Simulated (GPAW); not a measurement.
## ZnS (F-43m): refractive index against wavelength

The refractive index of ZnS (F-43m) below the direct gap (2.11 eV on the mesh) is read from one computed spectrum, n = √(Re ε).

Cell: a, b, c = 3.821, 3.821, 3.821 Å (primitive vectors), 2 atoms.

Method: GPAW 26.7.0, PBE, RPA, k-mesh 11×11×11, local fields up to 50 eV, Lorentzian half width 0.15 eV.

Launch of the response step: `OMP_NUM_THREADS=1 python df.py`. The run took 26 s, its band step included, on 1 thread of Intel(R) Xeon(R) Platinum 8375C CPU @ 2.90GHz (Ice Lake), on a shared host.

| wavelength (nm) | photon energy E (eV) | n |
| --- | --- | --- |
| 3000 | 0.413 | 2.3795 |
| 2000 | 0.620 | 2.3873 |
| 1550 | 0.800 | 2.3970 |
| 1310 | 0.946 | 2.4069 |
| 1064 | 1.165 | 2.4260 |
| 850 | 1.459 | ? |

In the single-oscillator model n² − 1 = E₀E_d/(E₀² − E²), so 1/(n² − 1) = E₀/E_d − E²/(E₀E_d) is linear in E².

Working, on the rows shown:

| x = E² (eV²) | y = 1/(n² − 1) |
| --- | --- |
| 0.170801 | 0.214499 |
| 0.384302 | 0.212802 |
| 0.639837 | 0.210721 |
| 0.895757 | 0.20863 |
| 1.35784 | 0.204688 |

Means: x̄ = 0.68971, ȳ = 0.21027. Σ(x − x̄)(y − ȳ) = -0.007058, Σ(x − x̄)² = 0.8539. Slope = -0.007058 / 0.8539 = -0.008265; intercept = ȳ − slope · x̄ = 0.21597. Turned back into n, the line misses the rows shown by at most 0.00031.

Problem. Fill in the last column of the withheld row.

Solution. At x = 2.1276 the line gives y = 0.19838, that is 2.4578. The run gave 2.4616, so the extrapolation is off by 0.0038, 5 % of the range in the table.

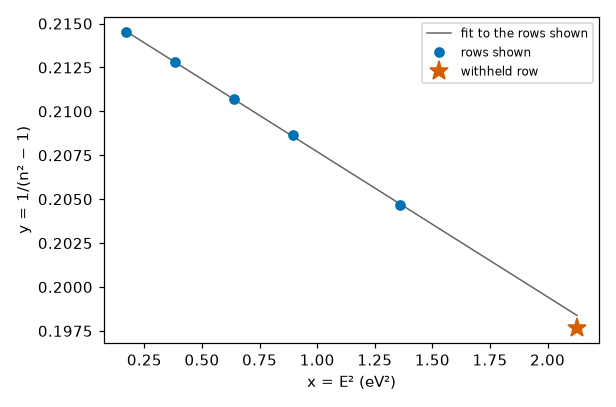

Refitted with all rows, the slope is -0.008607 and the intercept 0.21616. These give E₀ = √(intercept/−slope) = 5.01 eV and E_d = E₀/intercept = 23.2 eV; E₀ is 2.4 times the direct gap. The electronic limit at long wavelengths, without lattice vibrations, is n = √(1 + 1/intercept) = 2.372. The cell comes from an older database entry, whose edges can be off by a per cent or so. Excitons are left out; PBE gaps are as a rule too small. The values come from a sum over the points of one k-mesh and carry its error, which grows as the direct gap shrinks.
